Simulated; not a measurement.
System: SrNiGe2.

Space group Cmcm; the calculation finds a residual pressure of about −4 GPa at this fixed cell; computed without spin polarisation. The cell comes from a database of computed structures, not from a measurement.

Input

```
crystal:
  lattice:
    - [0.0, 0.0, 4.1772937]
    - [-4.4024029664, 0.0, 0.0]
    - [2.2012014832, -8.5817647987, 0.0]
  atoms:
    - { symbol: Sr, position: [0.75, 0.89243127, 0.78486254] }
    - { symbol: Sr, position: [0.25, 0.10756873, 0.21513746] }
    - { symbol: Ni, position: [0.75, 0.6822929, 0.3645858] }
    - { symbol: Ni, position: [0.25, 0.3177071, 0.6354142] }
    - { symbol: Ge, position: [0.75, 0.54346437, 0.08692874] }
    - { symbol: Ge, position: [0.25, 0.45653563, 0.91307126] }
    - { symbol: Ge, position: [0.75, 0.25084148, 0.50168295] }
    - { symbol: Ge, position: [0.25, 0.74915853, 0.49831705] }
basis:
  ecutwfc: 420
  fft_grid_basis: typed
kpoints:
  mp_grid: { grid: [8, 8, 8] }
hamiltonian:
  xc: lda
scf:
  occupations: { method: gaussian, width: 0.05 }
output:
  forces: true
  stress: true
  eigenvalues: true
  bader: true
  write_density: true
  volumetric_format: npy
  elf: true
```

Command:

```sh
dft run input.yaml --threads 2 --pin off --max-ram 4096MiB --backend cpu --events-out ev --progress --plain --runs-dir out
```

The picture shows the conventional cell (a = 4.40 Å, b = 17.16 Å, c = 4.18 Å, α = 90.00°, β = 90.00°, γ = 90.00°).

Level of theory: DFT LDA, scalar-relativistic, plane waves, PAW.

> What will a map of ρ − Σ ρ(atoms) show?

Ge–Ni (2.38 Å): Δρ is +0.07 e/Å³ at the midpoint. Ge–Ge (2.57 Å): Δρ is +0.07 e/Å³ at the midpoint. Ge–Sr (3.23 Å): Δρ is −0.011 e/Å³ at the midpoint. Ni–Sr (3.29 Å): Δρ is −0.005 e/Å³ at the midpoint. Over the whole cell, outside the masked cores, the largest gain, 0.07 e/Å³, lies 1.1 Å from a nickel nucleus and 1.3 Å from a germanium one, and the largest loss lies at the edge of the masked core of Ge. The rearranged charge, half the integral of |Δρ|, is about 0.14 e an atom. Bader charges: Sr +1.25, Ni −0.49 and Ge −0.62 to −0.15 e. Among metals such charges hang on how the charge between the atoms is shared out.

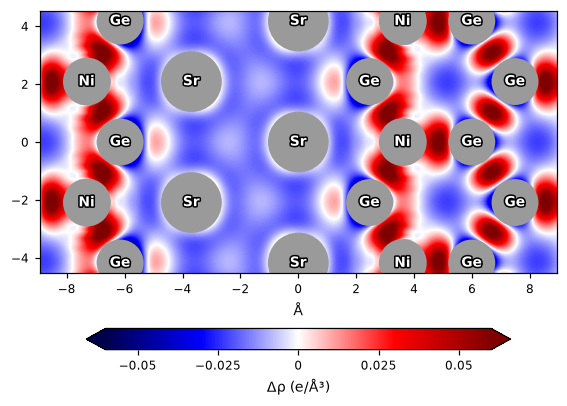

Computed deformation density: a map on the (100) plane of the conventional cell, with grey discs over the atomic cores.

Cores are masked to 1.0 Å (Sr), 0.8 Å (Ni) and 0.8 Å (Ge).

In a PAW calculation such maps are meaningful between the atoms, not at the nuclei.

The run behind this (8 atoms in its input) took 3.1 min (wall time) on 2 threads of Arm Neoverse N1, with a peak memory of 0.96 GiB. The host was shared, and the program was a development build.
